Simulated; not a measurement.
# Sc: a listed cell, distorted in several ways, part 2 of 2

How do energy, forces, pressure and gap of Sc change under moves of single atoms, random distortions, further strains and shifts, swapped elements, distortions that keep the symmetry, other functionals? Each case is one self-consistent run.

DFT PBEsol, scalar-relativistic, plane waves, PAW. The steps go on from the part before.

## 7. A single atom displaced

What differs from the listed cell: atom 1 (Sc) moved by 0.04 Å.

input.yaml

```yaml
crystal:
  lattice:
    - [3.3087978973, 0.0, 0.0]
    - [-1.6543989486, 2.865503035, 0.0]
    - [0.0, 0.0, 5.268]
  atoms:
    - { symbol: Sc, position: [0.3469334387, 0.6666666667, 0.25] }
    - { symbol: Sc, position: [0.6666666667, 0.3333333333, 0.75] }
basis:
  ecutwfc: 420
kpoints:
  mp_grid: { grid: [12, 12, 8] }
hamiltonian:
  xc: pbesol
scf:
  occupations: { method: gaussian, width: 0.1 }
output:
  forces: true
  stress: true
  eigenvalues: true
```

Standard output (excerpt; [...] marks lines left out):

```text
Warning: RAYON_NUM_THREADS=1 ignored (pool sized by the plan → 1); use --threads N
[...]
Pseudopotentials: kind: paw
Pseudopotential: Sc, paw, valence charge 11, recommended cutoff 420 eV (normal), Sc.paw
Functional definition: PBEsol
[...]
Crystal: 2 atoms, lattice volume = 49.948 Å³
Basis set: ecut = 420 eV, 977 PW (Γ), exchange–correlation on 48×48×72 points (8 copies of the dense FFT grid, shifted against one another)
Bands: 15, of which v1, the nominal top of the filled ones, is band 11 counted from 1 (10 counted from 0)
Symmetry: 4 space group operations
Space group: P21/m (ITA 11), of the structure as read, at distance tolerance 3.7e-5 Å
k-points: 370 of 1152
[...]
SCF iter   1: F=—  HF=-4222.721336 eV  |F-HF|=—  |Δ(HF+E_count)|=         —  Δρ=4.14e-3  dr2=8.35e-3  ethr=1.77e-3  ⟨swp⟩=3.1  Hψ=23032  notcnv=0
[...]
SCF iter   6: F=-4222.717853 eV  HF=-4222.717853 eV  |F-HF|=1.39e-9  |Δ(HF+E_count)|=   2.43e-9  Δρ=2.04e-6  dr2=1.49e-9  ethr=4.35e-11  ⟨swp⟩=2.2  Hψ=16980  notcnv=0
[...]
SCF converged after 6 iterations
Free energy (F): -4222.717853 eV
[...]
E sigma→0 (E₀):  -4222.707214 eV
Entropy (-TS):   -0.021279 eV (-10.639 meV/atom)
Fermi energy:    9.006332 eV
[...]
--- Forces (eV/Å), atoms counted from 1 ---
  atom   1  Sc    -0.05957076     0.00129722     0.00000000
  atom   2  Sc     0.05957076    -0.00129722     0.00000000
[...]
--- Stress (GPa, compression-positive) ---
       -2.253427      -0.195139       0.000000
       -0.195139      -2.246858       0.000000
        0.000000       0.000000      -3.990827
  P = ⅓ Tr σ = -2.8304 GPa (-28.304 kbar)
--- Band table (eV; the first three rows and the last of 370) ---
  k-point 0: bands = ["-40.2366", "-40.1736", "-19.1355", "-18.8091", "-18.8020", "-18.7496", "-18.7457", "-18.7299", "3.8958", "7.3379", "9.4385", "10.5828", "10.6119", "10.7054", "10.9893"]
[...]
```

Run time: 25 s. Hardware: 1 thread of an Arm CPU, shared host; peak memory 0.48 GiB.

## 8. Random moves and strain, cell strained

The change: strain xx, yy, zz, yz, xz, xy = -4.2, -0.3, -2.4, +1.0, +1.7, -1.1 %; atoms moved by 0.06 Å root mean square, at most 0.06 Å.

input.yaml

```yaml
crystal:
  lattice:
    - [3.1704239692, -0.037720296, 0.0571098517]
    - [-1.6178787192, 2.8756520538, -0.0007308914]
    - [0.09092568, 0.05115228, 5.140251]
  atoms:
    - { symbol: Sc, position: [0.3402322774, 0.671301106, 0.2392729689] }
    - { symbol: Sc, position: [0.6597677226, 0.328698894, 0.7607270311] }
basis:
  ecutwfc: 420
kpoints:
  mp_grid: { grid: [14, 12, 8] }
hamiltonian:
  xc: pbesol
scf:
  occupations: { method: gaussian, width: 0.1 }
output:
  forces: true
  stress: true
  eigenvalues: true
```

Standard output (excerpt; [...] marks lines left out):

```text
Warning: RAYON_NUM_THREADS=1 ignored (pool sized by the plan → 1); use --threads N
[...]
[... 3 set-up lines as earlier in the session ...]
[...]
Crystal: 2 atoms, lattice volume = 46.531 Å³
Basis set: ecut = 420 eV, 917 PW (Γ), exchange–correlation on 48×48×72 points (8 copies of the dense FFT grid, shifted against one another)
Bands: 15, of which v1, the nominal top of the filled ones, is band 11 counted from 1 (10 counted from 0)
Symmetry: 2 space group operations
Space group: P-1 (ITA 2), of the structure as read, at distance tolerance 3.6e-5 Å
k-points: 676 of 1344
[...]
SCF iter   1: F=—  HF=-4222.701675 eV  |F-HF|=—  |Δ(HF+E_count)|=         —  Δρ=4.61e-3  dr2=9.18e-3  ethr=1.77e-3  ⟨swp⟩=3.1  Hψ=41671  notcnv=0
[...]
SCF iter   6: F=-4222.698061 eV  HF=-4222.698061 eV  |F-HF|=1.15e-9  |Δ(HF+E_count)|=   1.68e-7  Δρ=7.35e-6  dr2=1.86e-8  ethr=4.55e-10  ⟨swp⟩=2.1  Hψ=36604  notcnv=0
[...]
SCF converged after 6 iterations
Free energy (F): -4222.698061 eV
[...]
E sigma→0 (E₀):  -4222.687835 eV
Entropy (-TS):   -0.020453 eV (-10.226 meV/atom)
Fermi energy:    9.818469 eV
[...]
--- Forces (eV/Å), atoms counted from 1 ---
  atom   1  Sc    -0.02016594     0.01835534     0.46233969
  atom   2  Sc     0.02016594    -0.01835534    -0.46233969
[...]
--- Stress (GPa, compression-positive) ---
        3.088593       0.598917      -0.952977
        0.598917       0.308429      -0.470093
       -0.952976      -0.470092       0.319006
  P = ⅓ Tr σ = 1.2387 GPa (12.387 kbar)
--- Band table (eV; the first three rows and the last of 676) ---
  k-point 0: bands = ["-39.2279", "-39.1368", "-18.1992", "-17.7816", "-17.7555", "-17.6957", "-17.6884", "-17.6681", "4.5939", "8.0671", "10.4056", "11.2212", "11.6465", "11.7728", "11.7825"]
[...]
```

It took 40 s on 1 thread of an Arm CPU, shared host; peak memory 0.62 GiB.

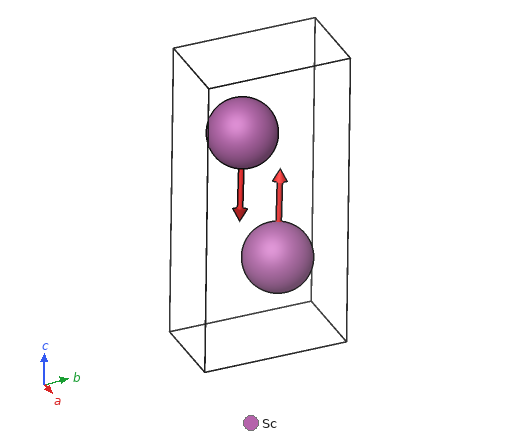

The distorted cell with the forces as red arrows; the longest stands for 0.46 eV/Å.

## 9. A change within the space group

What differs from the listed cell: strain xx, yy, zz, yz, xz, xy = -0.7, -0.7, +8.3, +0.0, +0.0, +0.0 %.

input.yaml

```yaml
crystal:
  lattice:
    - [3.2856694, 0.0, 0.0]
    - [-1.6428346999, 2.8454731688, 0.0]
    - [0.0, 0.0, 5.70529668]
  atoms:
    - { symbol: Sc, position: [0.3333333333, 0.6666666667, 0.25] }
    - { symbol: Sc, position: [0.6666666667, 0.3333333333, 0.75] }
basis:
  ecutwfc: 420
kpoints:
  mp_grid: { grid: [15, 15, 8] }
hamiltonian:
  xc: pbesol
scf:
  occupations: { method: gaussian, width: 0.1 }
output:
  forces: true
  stress: true
  eigenvalues: true
```

Standard output (excerpt; [...] marks lines left out):

```text
Warning: RAYON_NUM_THREADS=1 ignored (pool sized by the plan → 1); use --threads N
[...]
[... 3 set-up lines as earlier in the session ...]
[...]
Crystal: 2 atoms, lattice volume = 53.340 Å³
Basis set: ecut = 420 eV, 1051 PW (Γ), exchange–correlation on 48×48×80 points (8 copies of the dense FFT grid, shifted against one another)
Bands: 15, of which v1, the nominal top of the filled ones, is band 11 counted from 1 (10 counted from 0)
[... 2 set-up lines as earlier in the session ...]
k-points: 135 of 1800
[...]
SCF iter   1: F=—  HF=-4222.558653 eV  |F-HF|=—  |Δ(HF+E_count)|=         —  Δρ=4.06e-3  dr2=9.07e-3  ethr=1.77e-3  ⟨swp⟩=3.1  Hψ=8403  notcnv=0
[...]
SCF iter   6: F=-4222.555091 eV  HF=-4222.555091 eV  |F-HF|=4.02e-10  |Δ(HF+E_count)|=   3.38e-9  Δρ=1.42e-6  dr2=5.69e-10  ethr=2.74e-10  ⟨swp⟩=1.2  Hψ=6327  notcnv=0
[...]
SCF converged after 6 iterations
Free energy (F): -4222.555091 eV
[...]
E sigma→0 (E₀):  -4222.542130 eV
Entropy (-TS):   -0.025922 eV (-12.961 meV/atom)
Fermi energy:    8.299629 eV
[...]
--- Forces (eV/Å), atoms counted from 1 ---
  atom   1  Sc     0.00000000     0.00000000     0.00000000
  atom   2  Sc     0.00000000     0.00000000     0.00000000
[...]
--- Stress (GPa, compression-positive) ---
       -3.165166      -0.000000       0.000000
       -0.000000      -3.165166       0.000000
        0.000000       0.000000      -9.490050
  P = ⅓ Tr σ = -5.2735 GPa (-52.735 kbar)
--- Band table (eV; the first three rows and the last of 135) ---
  k-point 0: bands = ["-41.1373", "-41.1049", "-19.9480", "-19.6904", "-19.6901", "-19.6901", "-19.6617", "-19.6617", "3.3107", "6.4727", "8.1110", "9.4698", "9.8450", "9.8450", "10.1137"]
[...]
```

Wall time 9.1 s (1 thread of an Arm CPU, shared host); peak memory 0.36 GiB.

## 10. A change within a subgroup

Against the listed cell: strain xx, yy, zz, yz, xz, xy = -5.3, -5.3, +3.7, +0.0, +0.0, +0.0 %; atoms moved by 0.06 Å root mean square, at most 0.06 Å.

input.yaml

```yaml
crystal:
  lattice:
    - [3.1326044093, 0.0, 0.0]
    - [-1.5663022046, 2.7129149984, 0.0]
    - [0.0, 0.0, 5.461599]
  atoms:
    - { symbol: Sc, position: [0.3333333333, 0.6666666667, 0.2613895216] }
    - { symbol: Sc, position: [0.6666666667, 0.3333333333, 0.7386104784] }
basis:
  ecutwfc: 420
kpoints:
  mp_grid: { grid: [15, 15, 8] }
hamiltonian:
  xc: pbesol
scf:
  occupations: { method: gaussian, width: 0.1 }
output:
  forces: true
  stress: true
  eigenvalues: true
```

Standard output (excerpt; [...] marks lines left out):

```text
Warning: RAYON_NUM_THREADS=1 ignored (pool sized by the plan → 1); use --threads N
[...]
[... 3 set-up lines as earlier in the session ...]
[...]
Crystal: 2 atoms, lattice volume = 46.415 Å³
Basis set: ecut = 420 eV, 895 PW (Γ), exchange–correlation on 48×48×80 points (8 copies of the dense FFT grid, shifted against one another)
Bands: 15, of which v1, the nominal top of the filled ones, is band 11 counted from 1 (10 counted from 0)
Symmetry: 12 space group operations
Space group: P-3m1 (ITA 164), of the structure as read, at distance tolerance 3.6e-5 Å
k-points: 192 of 1800
[...]
SCF iter   1: F=—  HF=-4222.630401 eV  |F-HF|=—  |Δ(HF+E_count)|=         —  Δρ=4.94e-3  dr2=1.14e-2  ethr=1.77e-3  ⟨swp⟩=3.2  Hψ=11842  notcnv=0
[...]
SCF iter   6: F=-4222.626132 eV  HF=-4222.626132 eV  |F-HF|=4.25e-10  |Δ(HF+E_count)|=   3.97e-9  Δρ=2.22e-6  dr2=2.48e-9  ethr=3.20e-10  ⟨swp⟩=2.0  Hψ=10418  notcnv=0
[...]
SCF converged after 6 iterations
Free energy (F): -4222.626132 eV
[...]
E sigma→0 (E₀):  -4222.614522 eV
Entropy (-TS):   -0.023220 eV (-11.610 meV/atom)
Fermi energy:    9.863336 eV
[...]
--- Forces (eV/Å), atoms counted from 1 ---
  atom   1  Sc     0.00000000    -0.00000000    -0.30717872
  atom   2  Sc     0.00000000     0.00000000     0.30717872
[...]
--- Stress (GPa, compression-positive) ---
        4.222141      -0.000000      -0.000000
       -0.000000       4.222141       0.000000
        0.000000       0.000000      -3.348980
  P = ⅓ Tr σ = 1.6984 GPa (16.984 kbar)
--- Band table (eV; the first three rows and the last of 192) ---
  k-point 0: bands = ["-39.1865", "-39.1228", "-18.0967", "-17.6736", "-17.6736", "-17.6652", "-17.6264", "-17.6264", "4.6218", "7.9045", "9.8285", "11.2122", "11.6092", "11.6092", "11.9292"]
[...]
```

It took 12 s on 1 thread of an Arm CPU, shared host; peak memory 0.39 GiB.

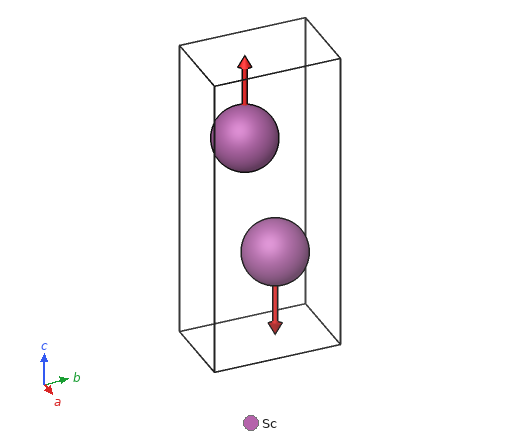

The distorted cell with the forces as red arrows; the longest stands for 0.31 eV/Å.

## 11. All points side by side

What follows sums up all 2 parts.

| step | case | energy (meV/atom) | pressure (GPa) | largest force (eV/Å) | gap on the mesh (eV) |
| --- | --- | --- | --- | --- | --- |
| 2 | a change within the space group | +0.0 | -1.9 | 0.00 | 0.00 |
| 3 | a change within the space group | +79.8 | -7.4 | 0.00 | 0.00 |
| 5 | substitution of an element, cell strained: Sc → Tl | n/a | 29.6 | 0.00 | 0.00 |
| 6 | functional and cell changed: PBE | n/a | -3.2 | 0.00 | 0.00 |
| 7 | a single atom displaced | -38.4* | -2.8 | 0.06 | 0.00 |
| 8 | random moves and strain, cell strained | -28.7* | 1.2 | 0.46 | 0.00 |
| 9 | a change within the space group | +44.1 | -5.3 | 0.00 | 0.00 |
| 10 | a change within a subgroup | +7.9 | 1.7 | 0.31 | 0.00 |

Energies are counted from step 2, with the smearing taken to zero; a star marks another k mesh, which can shift energies by itself, so starred rows don't rank against the others. Other atoms or functionals have another zero of energy (n/a). A gap of 0.00 means none on the mesh at this level.

In words: Among the distorted cells of the listed formula and level the largest force, 0.46 eV/Å, comes in step 8, shared by 2 atoms. The pressure is 1.7 GPa in the smallest cell and -7.4 GPa in the largest; between them shape and moved atoms count too. The distorted cells of the listed formula and level show no gap on the mesh. Spin-orbit coupling is left out for Tl.
